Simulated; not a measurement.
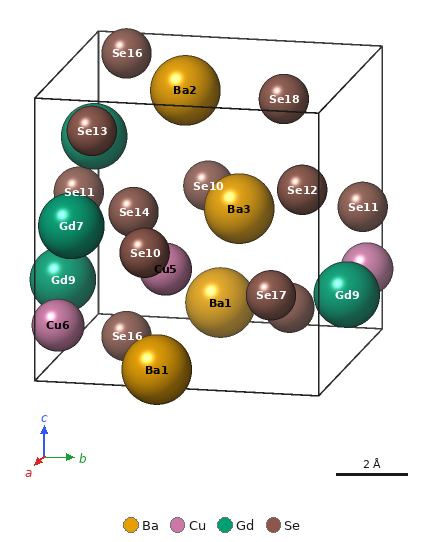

The starting structure (spheres-only view of the cell of the calculation, seen slightly off an axis; atoms are numbered from 1 in the order of the input). An atom can appear more than once, as a periodic image.

**Molecular dynamics of BaGdCuSe3 (part 1 of 4)**

The run: molecular dynamics of BaGdCuSe3 (disordered cell, 18 atoms in the cell). Method and program: DFT PBEsol, scalar-relativistic, plane waves, PAW, spin-polarised.

The structure derives from an entry of the Crystallography Open Database. It belongs to a series of runs on one base structure; here: quench, thermostat set-point from 2200 to 300 K. Figures and captions count atoms from 1; the log counts them from 0 in places.

Input file
```yaml
crystal:
  lattice:
    - [8.2005608424, 0.0, 0.0]
    - [0.0, 8.2005608424, 0.0]
    - [0.0, 0.0, 8.2005608424]
  atoms:
    - { symbol: Ba, position: [0.0210311061, 0.434701927, 0.0679790258] }
    - { symbol: Ba, position: [0.5658424431, 0.4332756856, 0.947361637] }
    - { symbol: Ba, position: [0.4380110869, 0.5942545776, 0.5075127396] }
    - { symbol: Cu, position: [0.1081583269, 0.9699458823, 0.2365050251] }
    - { symbol: Cu, position: [0.7676533632, 0.4087613259, 0.3615594155] }
    - { symbol: Cu, position: [0.7940171724, 0.0360828881, 0.1498970832] }
    - { symbol: Gd, position: [0.8721672397, 0.1004867125, 0.5230622226], spin: 7.56 }
    - { symbol: Gd, position: [0.3768665217, 0.0695774979, 0.7207886126], spin: 7.56 }
    - { symbol: Gd, position: [0.4651711068, 0.9791896472, 0.2304632488], spin: 7.56 }
    - { symbol: Se, position: [0.0120200914, 0.3898769901, 0.4766450882] }
    - { symbol: Se, position: [0.1875421469, 0.9729789633, 0.4745357975] }
    - { symbol: Se, position: [0.6340162722, 0.8600736029, 0.6346875664] }
    - { symbol: Se, position: [0.8477959103, 0.1671085821, 0.8568584316] }
    - { symbol: Se, position: [0.5478278576, 0.2465373693, 0.5030287873] }
    - { symbol: Se, position: [0.244382531, 0.7273800816, 0.1181445046] }
    - { symbol: Se, position: [0.2979403259, 0.1657422404, 0.0004291877] }
    - { symbol: Se, position: [0.745781662, 0.775222527, 0.2835348644] }
    - { symbol: Se, position: [0.4929539018, 0.7637374133, 0.917307306] }
basis:
  ecutwfc: 420
kpoints:
  mp_grid: { grid: [1, 1, 1] }
hamiltonian:
  xc: pbesol
scf:
  occupations: { method: gaussian, width: 0.1 }
  lower_state_search: "off"
  convergence: { dr2_threshold: 1.0e-06 }
output:
  forces: true
  stress: true
  eigenvalues: true
  populations: true
magnetization:
  spin_polarized: true
md:
  timestep: 3.0
  n_steps: 85
  ensemble: nvt_langevin
  friction: 0.04
  temperature: 2200
  initial_velocities: maxwell_boltzmann
  seed: 176386
  temperature_schedule: [{ n_steps: 85, end_temperature: 300 }]
```

Hardware: 8 threads of Arm Neoverse V1, 24 GiB of memory available, shared host.

Launched with:
```bash
dft run input.yaml --threads 8 --pin off --max-ram 14336MiB --backend cpu --events-out ev --progress --plain --runs-dir out
```

What the program printed
```
Warning: md: disabling space-group detection — thermal motion breaks the input geometry's symmetry, so no spatial operation reduces the k-mesh or symmetrises the density; time reversal is kept, so that k and −k are solved as one point where they differ and the mesh holds both, and exact exchange and, on two spinor components, a DFT+U term hold to it where the run has them: on two components no moment then forms, and a state that bears one, which a typed moment (crystal.atoms[].spin; refused beside efield: under a hybrid functional) reaches, can lie lower, under hf by electronvolts; crystal.symmetry.detect: false (a key that needs symmetry detection or time reversal refuses this as the deck is read) with time_reversal: false beside it drops time reversal too
Warning: scf.convergence.dr2_threshold = 1e-6 eV is looser than this run's default, which is 1e-7 eV or tighter. The error in the forces grows as the threshold's square root, so leave the key out unless less accurate forces are enough
Warning: output.stress: scf.convergence.dr2_threshold = 1e-6 eV is looser than the 1.8e-9 eV advised for a printed stress (1e-10 eV for each atom of the cell: 18). What an SCF threshold leaves in a stress goes as its square root, and in the free energy as the threshold itself, and one threshold admits the most on a small cell: of the crystals measured, under no hybrid functional and no lock of the moments, on runs that ended without the residual-converged pass, on stresses that held no estimate of that error, the worst erred by over 100 MPa in a component at 1e-7 eV an atom and by under 5 at 1e-10. Set scf.convergence.dr2_threshold to 1.8e-9 eV or tighter. The threshold is an SCF's pass mark: one that does not reach it within its budget of iterations ends unconverged, or closes short of it on a stop that the run arms, and scf.convergence.dr2_threshold's page says what that costs each kind of run
Gd: projections on atomic orbitals take those of the free atom [Kr 4d10] 4f7 5s2 5p6 5d1 6s2, of charge +0.00 (hamiltonian.pseudopotentials.projection_atoms); the dataset's partial waves leave at most 2.5e-4 of an orbital's norm unspanned inside its sphere
Engine: dft, aarch64-unknown-linux-gnu
Pseudopotentials: kind: paw
Pseudopotential: Ba, paw, valence charge 10, recommended cutoff 420 eV (normal), Ba.paw
Pseudopotential: Cu, paw, valence charge 19, recommended cutoff 420 eV (normal), Cu.paw
Pseudopotential: Gd, paw, valence charge 18, recommended cutoff 420 eV (normal), Gd.paw
Pseudopotential: Se, paw, valence charge 16, recommended cutoff 420 eV (normal), Se.paw
Functional definition: PBEsol
  exchange = pbesol_x
  correlation = pbesol_c
Crystal: 18 atoms, lattice volume = 551.481 Å³
Basis set: ecut = 420 eV, 10827 PW (Γ), exchange–correlation on 120×120×120 points (8 copies of the dense FFT grid, shifted against one another)
Bands: 185, of which v1, the nominal top of the filled ones, is band 143 counted from 1 (142 counted from 0)
Symmetry: 1 space group operations
k-points: 1
Non-local potential: Ba, projectors of the file, l = 0: 3, l = 1: 2, l = 2: 2, l = 3: 2
Non-local potential: Cu, projectors of the file, l = 0: 3, l = 1: 2, l = 2: 3, l = 3: 1
Non-local potential: Gd, projectors of the file, l = 0: 3, l = 1: 2, l = 2: 2, l = 3: 3
Non-local potential: Se, projectors of the file, l = 0: 2, l = 1: 2, l = 2: 3, l = 3: 1
PAW form: soft (Blöchl's): semilocal exchange-correlation on the pseudo side does not see the compensation charge
PAW frozen core: Ba, regenerated for the run's functional, and the local potential with it (the file was generated under x = pbe(κ = 0.804, μ = 0.2195149727645171), c = pbe(β = 0.06672455060314922))
PAW frozen core: Cu, regenerated for the run's functional, and the local potential with it (the file was generated under x = pbe(κ = 0.804, μ = 0.2195149727645171), c = pbe(β = 0.06672455060314922))
PAW frozen core: Gd, regenerated for the run's functional, and the local potential with it (the file was generated under x = pbe(κ = 0.804, μ = 0.2195149727645171), c = pbe(β = 0.06672455060314922))
PAW frozen core: Se, regenerated for the run's functional, and the local potential with it (the file was generated under x = pbe(κ = 0.804, μ = 0.2195149727645171), c = pbe(β = 0.06672455060314922))
PAW one-centre angular grid: Ba, 194 points (default); XC on 64 Gauss nodes
PAW one-centre angular grid: Cu, 590 points (default); XC on 64 Gauss nodes
PAW one-centre angular grid: Gd, 590 points (default); XC on 64 Gauss nodes
PAW one-centre angular grid: Se, 590 points (default); XC on 64 Gauss nodes
Initial density: superposition of atomic densities (chi_scale 0.1, normalization cell, long waves kept (reshape's long-wave potential 0.12 eV rms))
Starting moments: Σ|m| = 22.68 μB on 3 of 18 sites
Initial wavefunctions: pseudopotential atomic-orbital guess
Functional: x = pbesol(κ = 0.804, μ = 0.12345679012345678), c = pbesol(β = 0.046)
SCF iter   1: F=—  HF=-113958.251744 eV  |F-HF|=—  |Δ(HF+E_count)|=         —  Δρ=4.07e-1 (↑2.19e-1 ↓4.07e-1)  dr2=2.62e3  dr2_m=9.15e1  M=2.195 μB ∫|m|=3.922 μB  β_m=0.02  ethr=3.10e-3  ⟨swp⟩=10.0  Hψ=1772  notcnv=0  defer=1
Mixer restart at iter 1: flushing history
preconditioner: auto → Kerker (q_TF=auto, 2.444 Å⁻¹)  [metal: Δε(μ)=0.034 eV  Ē_g=8.078 eV  σ=0.100 eV  W_gap=0.19  n_scr=146 (ndim 8)  ℏωp=18.8 eV  f_vac=0.096  D(μ)=23.04/eV (n_scr^D=178)]
spin=Collinear: Kerker preconditioning applied to the charge; magnetization (m = ρ↑ − ρ↓) channel mixes plain (no charge-response kernel on spin).
SCF iter   2: F=—  HF=-113907.120417 eV  |F-HF|=—  |Δ(HF+E_count)|=    5.11e1  Δρ=3.44e-1 (↑1.33e-1 ↓3.44e-1)  dr2=1.69e3  dr2_m=7.91e1  M=2.478 μB ∫|m|=3.704 μB  β_m=0.03  ethr=3.10e-3  ⟨swp⟩=3.0  Hψ=693  notcnv=0  defer=56
Mixer restart at iter 2: flushing history
SCF iter   3: F=—  HF=-113882.364631 eV  |F-HF|=—  |Δ(HF+E_count)|=    2.48e1  Δρ=9.60e-2 (↑9.60e-2 ↓9.18e-2)  dr2=1.83e2  dr2_m=2.63e1  M=18.012 μB ∫|m|=18.528 μB  β_m=0.07  ethr=3.10e-3  ⟨swp⟩=4.0  Hψ=645  notcnv=0  defer=55
Mixer restart at iter 3: flushing history
SCF iter   4: F=—  HF=-113880.537465 eV  |F-HF|=—  |Δ(HF+E_count)|=    1.83e0  Δρ=9.60e-2 (↑8.75e-2 ↓9.60e-2)  dr2=1.02e2  dr2_m=3.33e1  M=19.005 μB ∫|m|=20.300 μB  β_m=0.01  ethr=3.10e-3  ⟨swp⟩=3.5  Hψ=622  notcnv=0  defer=54
Mixer restart at iter 4: flushing history
SCF iter   5: F=—  HF=-113880.066329 eV  |F-HF|=—  |Δ(HF+E_count)|=   4.71e-1  Δρ=9.06e-2 (↑8.66e-2 ↓9.06e-2)  dr2=8.58e1  dr2_m=3.28e1  M=19.112 μB ∫|m|=20.575 μB  β_m=0.08  ethr=3.10e-3  ⟨swp⟩=1.5  Hψ=329  notcnv=0  defer=54
Mixer restart at iter 5: flushing history
SCF iter   6: F=—  HF=-113878.239680 eV  |F-HF|=—  |Δ(HF+E_count)|=    1.83e0  Δρ=1.02e-1 (↑8.09e-2 ↓1.02e-1)  dr2=5.15e1  dr2_m=3.89e1  M=21.382 μB ∫|m|=22.389 μB  β_m=0.15  ethr=3.10e-3  ⟨swp⟩=3.0  Hψ=451  notcnv=0  defer=52
Mixer restart at iter 6: flushing history
SCF iter   7: F=—  HF=-113876.853367 eV  |F-HF|=—  |Δ(HF+E_count)|=    1.39e0  Δρ=8.32e-2 (↑7.02e-2 ↓8.32e-2)  dr2=4.86e1  dr2_m=2.66e1  M=20.789 μB ∫|m|=21.829 μB  β_m=0.17  ethr=3.10e-3  ⟨swp⟩=2.0  Hψ=477  notcnv=0  defer=52
Mixer restart at iter 7: flushing history
SCF iter   8: F=—  HF=-113875.557730 eV  |F-HF|=—  |Δ(HF+E_count)|=    1.30e0  Δρ=6.97e-2 (↑6.02e-2 ↓6.97e-2)  dr2=4.34e1  dr2_m=1.87e1  M=20.509 μB ∫|m|=21.535 μB  β_m=0.12  ethr=3.10e-3  ⟨swp⟩=2.0  Hψ=441  notcnv=0  defer=52
Mixer restart at iter 8: flushing history
SCF iter   9: F=—  HF=-113874.723798 eV  |F-HF|=—  |Δ(HF+E_count)|=   8.34e-1  Δρ=6.08e-2 (↑5.40e-2 ↓6.08e-2)  dr2=3.99e1  dr2_m=1.43e1  M=20.328 μB ∫|m|=21.325 μB  β_m=1.00  ethr=3.10e-3  ⟨swp⟩=1.5  Hψ=471  notcnv=0  defer=52
SCF iter  10: F=—  HF=-113868.976420 eV  |F-HF|=—  |Δ(HF+E_count)|=    5.75e0  Δρ=4.90e-2 (↑1.67e-2 ↓4.90e-2)  dr2=4.72e1  dr2_m=2.00e0  M=19.000 μB ∫|m|=19.512 μB  β_m=0.30  ethr=3.10e-3  ⟨swp⟩=3.5  Hψ=807  notcnv=0  defer=50
SCF iter  11: F=—  HF=-113887.904381 eV  |F-HF|=—  |Δ(HF+E_count)|=    1.89e1  Δρ=2.68e-1 (↑2.68e-1 ↓4.96e-2)  dr2=6.52e2  dr2_m=7.41e1  M=14.527 μB ∫|m|=15.278 μB  β_m=0.30  ethr=3.10e-3  ⟨swp⟩=5.5  Hψ=900  notcnv=0  defer=50
SCF iter  12: F=—  HF=-113872.306216 eV  |F-HF|=—  |Δ(HF+E_count)|=    1.56e1  Δρ=8.88e-2 (↑4.10e-2 ↓8.88e-2)  dr2=1.28e2  dr2_m=3.52e0  M=17.397 μB ∫|m|=18.027 μB  β_m=0.30  ethr=3.10e-3  ⟨swp⟩=5.5  Hψ=1002  notcnv=0  defer=53
SCF iter  13: F=—  HF=-113873.014661 eV  |F-HF|=—  |Δ(HF+E_count)|=   7.08e-1  Δρ=7.32e-2 (↑3.96e-2 ↓7.32e-2)  dr2=1.34e1  dr2_m=1.51e1  M=21.000 μB ∫|m|=21.402 μB  β_m=1.00  ethr=3.10e-3  ⟨swp⟩=6.0  Hψ=843  notcnv=0  defer=55
SCF iter  14: F=—  HF=-113870.218232 eV  |F-HF|=—  |Δ(HF+E_count)|=    2.80e0  Δρ=2.08e-2 (↑1.35e-2 ↓2.08e-2)  dr2=8.61e0  dr2_m=9.50e-2  M=21.000 μB ∫|m|=21.536 μB  β_m=1.00  ethr=3.10e-3  ⟨swp⟩=3.0  Hψ=641  notcnv=0  defer=55
SCF iter  15: F=—  HF=-113871.170197 eV  |F-HF|=—  |Δ(HF+E_count)|=   9.52e-1  Δρ=1.18e-2 (↑1.02e-2 ↓1.18e-2)  dr2=4.13e0  dr2_m=4.95e-3  M=21.000 μB ∫|m|=21.457 μB  β_m=0.30  ethr=3.02e-3  ⟨swp⟩=2.5  Hψ=480  notcnv=0  defer=56
Mixer restart at iter 15: flushing history
spin-set hold released at iteration 15 (site moments contracting): the magnetisation degrees of freedom join the quasi-Newton model from the next iteration; the mixer history was flushed
SCF iter  16: F=—  HF=-113871.864281 eV  |F-HF|=—  |Δ(HF+E_count)|=   6.94e-1  Δρ=6.73e-3 (↑4.63e-3 ↓6.73e-3)  dr2=1.58e0  dr2_m=1.13e-2  M=21.000 μB ∫|m|=21.371 μB  β_m=0.65  ethr=1.45e-3  ⟨swp⟩=4.0  Hψ=811  notcnv=0  defer=51
SCF iter  17: F=—  HF=-113873.440863 eV  |F-HF|=—  |Δ(HF+E_count)|=    1.58e0  Δρ=1.15e-2 (↑1.15e-2 ↓9.18e-3)  dr2=2.27e0  dr2_m=2.49e-2  M=21.000 μB ∫|m|=21.379 μB  β_m=0.52  ethr=5.56e-4  ⟨swp⟩=4.0  Hψ=907  notcnv=0  defer=55
SCF iter  18: F=—  HF=-113872.704566 eV  |F-HF|=—  |Δ(HF+E_count)|=   7.36e-1  Δρ=3.76e-3 (↑3.55e-3 ↓3.76e-3)  dr2=3.74e-1  dr2_m=6.73e-3  M=21.000 μB ∫|m|=21.265 μB  β_m=0.45  ethr=5.56e-4  ⟨swp⟩=4.5  Hψ=1007  notcnv=0  defer=51
SCF iter  19: F=—  HF=-113872.673685 eV  |F-HF|=—  |Δ(HF+E_count)|=   3.09e-2  Δρ=1.63e-3 (↑1.60e-3 ↓1.63e-3)  dr2=2.14e-1  dr2_m=6.05e-3  M=21.000 μB ∫|m|=21.254 μB  β_m=0.72  ethr=1.31e-4  ⟨swp⟩=2.0  Hψ=633  notcnv=0  defer=51
SCF iter  20: F=—  HF=-113872.665284 eV  |F-HF|=—  |Δ(HF+E_count)|=   8.40e-3  Δρ=1.32e-3 (↑1.32e-3 ↓1.31e-3)  dr2=1.11e-1  dr2_m=1.90e-4  M=21.000 μB ∫|m|=21.230 μB  β_m=0.74  ethr=7.52e-5  ⟨swp⟩=2.5  Hψ=580  notcnv=0  defer=51
SCF iter  21: F=—  HF=-113872.671310 eV  |F-HF|=—  |Δ(HF+E_count)|=   6.03e-3  Δρ=2.65e-3 (↑2.19e-3 ↓2.65e-3)  dr2=1.25e-1  dr2_m=3.86e-3  M=21.000 μB ∫|m|=21.209 μB  β_m=0.56  ethr=3.88e-5  ⟨swp⟩=2.0  Hψ=688  notcnv=0  defer=51
SCF iter  22: F=—  HF=-113872.653119 eV  |F-HF|=—  |Δ(HF+E_count)|=   1.82e-2  Δρ=1.20e-3 (↑8.76e-4 ↓1.20e-3)  dr2=2.89e-2  dr2_m=3.63e-3  M=21.000 μB ∫|m|=21.224 μB  β_m=0.78  ethr=3.88e-5  ⟨swp⟩=2.0  Hψ=682  notcnv=0  defer=51
SCF iter  23: F=—  HF=-113872.659598 eV  |F-HF|=—  |Δ(HF+E_count)|=   6.48e-3  Δρ=1.17e-3 (↑8.37e-4 ↓1.17e-3)  dr2=2.94e-2  dr2_m=4.12e-4  M=21.000 μB ∫|m|=21.226 μB  β_m=0.64  ethr=1.01e-5  ⟨swp⟩=2.0  Hψ=627  notcnv=0  defer=51
SCF iter  24: F=—  HF=-113872.658313 eV  |F-HF|=—  |Δ(HF+E_count)|=   1.28e-3  Δρ=5.27e-4 (↑4.65e-4 ↓5.27e-4)  dr2=8.78e-3  dr2_m=6.32e-5  M=21.000 μB ∫|m|=21.223 μB  β_m=0.58  ethr=1.01e-5  ⟨swp⟩=2.0  Hψ=622  notcnv=0  defer=51
SCF iter  25: F=—  HF=-113872.658803 eV  |F-HF|=—  |Δ(HF+E_count)|=   4.90e-4  Δρ=4.37e-4 (↑2.39e-4 ↓4.37e-4)  dr2=4.07e-3  dr2_m=1.33e-4  M=21.000 μB ∫|m|=21.231 μB  β_m=0.58  ethr=3.08e-6  ⟨swp⟩=2.0  Hψ=665  notcnv=0  defer=51
SCF iter  26: F=—  HF=-113872.659855 eV  |F-HF|=—  |Δ(HF+E_count)|=   1.05e-3  Δρ=3.10e-4 (↑2.80e-4 ↓3.10e-4)  dr2=2.45e-3  dr2_m=2.56e-5  M=21.000 μB ∫|m|=21.231 μB  β_m=0.50  ethr=1.43e-6  ⟨swp⟩=2.0  Hψ=657  notcnv=0  defer=51
SCF iter  27: F=—  HF=-113872.660156 eV  |F-HF|=—  |Δ(HF+E_count)|=   3.01e-4  Δρ=2.47e-4 (↑1.18e-4 ↓2.47e-4)  dr2=1.15e-3  dr2_m=8.47e-5  M=21.000 μB ∫|m|=21.228 μB  β_m=0.51  ethr=8.58e-7  ⟨swp⟩=2.0  Hψ=602  notcnv=0  defer=51
SCF iter  28: F=—  HF=-113872.660475 eV  |F-HF|=—  |Δ(HF+E_count)|=   3.19e-4  Δρ=1.29e-4 (↑8.72e-5 ↓1.29e-4)  dr2=5.21e-4  dr2_m=8.15e-6  M=21.000 μB ∫|m|=21.229 μB  β_m=0.61  ethr=4.02e-7  ⟨swp⟩=2.0  Hψ=511  notcnv=0  defer=51
SCF iter  29: F=—  HF=-113872.661273 eV  |F-HF|=—  |Δ(HF+E_count)|=   7.98e-4  Δρ=1.40e-4 (↑1.38e-4 ↓1.40e-4)  dr2=4.18e-4  dr2_m=4.45e-7  M=21.000 μB ∫|m|=21.230 μB  β_m=0.54  ethr=1.83e-7  ⟨swp⟩=2.0  Hψ=603  notcnv=0  defer=51
SCF iter  30: F=—  HF=-113872.661340 eV  |F-HF|=—  |Δ(HF+E_count)|=   6.68e-5  Δρ=8.42e-5 (↑7.97e-5 ↓8.42e-5)  dr2=1.49e-4  dr2_m=2.62e-7  M=21.000 μB ∫|m|=21.229 μB  β_m=0.47  ethr=1.47e-7  ⟨swp⟩=2.0  Hψ=602  notcnv=0  defer=51
SCF iter  31: F=—  HF=-113872.661343 eV  |F-HF|=—  |Δ(HF+E_count)|=   3.42e-6  Δρ=4.69e-5 (↑4.27e-5 ↓4.69e-5)  dr2=4.40e-5  dr2_m=2.98e-6  M=21.000 μB ∫|m|=21.229 μB  β_m=0.47  ethr=5.25e-8  ⟨swp⟩=2.5  Hψ=605  notcnv=0  defer=51
SCF iter  32: F=—  HF=-113872.661352 eV  |F-HF|=—  |Δ(HF+E_count)|=   8.55e-6  Δρ=4.40e-5 (↑1.87e-5 ↓4.40e-5)  dr2=3.03e-5  dr2_m=2.42e-6  M=21.000 μB ∫|m|=21.229 μB  β_m=0.53  ethr=1.55e-8  ⟨swp⟩=2.0  Hψ=601  notcnv=0  defer=51
SCF iter  33: F=—  HF=-113872.661359 eV  |F-HF|=—  |Δ(HF+E_count)|=   6.83e-6  Δρ=1.72e-5 (↑1.62e-5 ↓1.72e-5)  dr2=1.37e-5  dr2_m=3.93e-8  M=21.000 μB ∫|m|=21.229 μB  β_m=0.53  ethr=1.06e-8  ⟨swp⟩=2.0  Hψ=490  notcnv=0  defer=51
SCF iter  34: F=—  HF=-113872.661362 eV  |F-HF|=—  |Δ(HF+E_count)|=   3.75e-6  Δρ=2.06e-5 (↑1.60e-5 ↓2.06e-5)  dr2=9.56e-6  dr2_m=3.45e-7  M=21.000 μB ∫|m|=21.229 μB  β_m=0.49  ethr=4.81e-9  ⟨swp⟩=2.0  Hψ=602  notcnv=0  defer=51
SCF iter  35: F=—  HF=-113872.661363 eV  |F-HF|=—  |Δ(HF+E_count)|=   6.95e-7  Δρ=1.24e-5 (↑1.22e-5 ↓1.24e-5)  dr2=5.67e-6  dr2_m=4.30e-8  M=21.000 μB ∫|m|=21.229 μB  β_m=0.48  ethr=3.36e-9  ⟨swp⟩=2.0  Hψ=602  notcnv=0  defer=51
SCF iter  36: F=—  HF=-113872.661365 eV  |F-HF|=—  |Δ(HF+E_count)|=   1.57e-6  Δρ=1.17e-5 (↑8.46e-6 ↓1.17e-5)  dr2=3.60e-6  dr2_m=1.01e-7  M=21.000 μB ∫|m|=21.229 μB  β_m=0.46  ethr=1.99e-9  ⟨swp⟩=2.0  Hψ=600  notcnv=0  defer=51
SCF iter  37: F=—  HF=-113872.661366 eV  |F-HF|=—  |Δ(HF+E_count)|=   1.12e-6  Δρ=5.74e-6 (↑4.93e-6 ↓5.74e-6)  dr2=1.27e-6  dr2_m=3.03e-9  M=21.000 μB ∫|m|=21.229 μB  β_m=0.54  ethr=1.26e-9  ⟨swp⟩=2.0  Hψ=490  notcnv=0  defer=51
```

Run time: the PBEsol dynamics run behind this (18 atoms in its input) took 6.5 min on 8 threads of Arm Neoverse V1. The machine was shared, and the program was a development build.
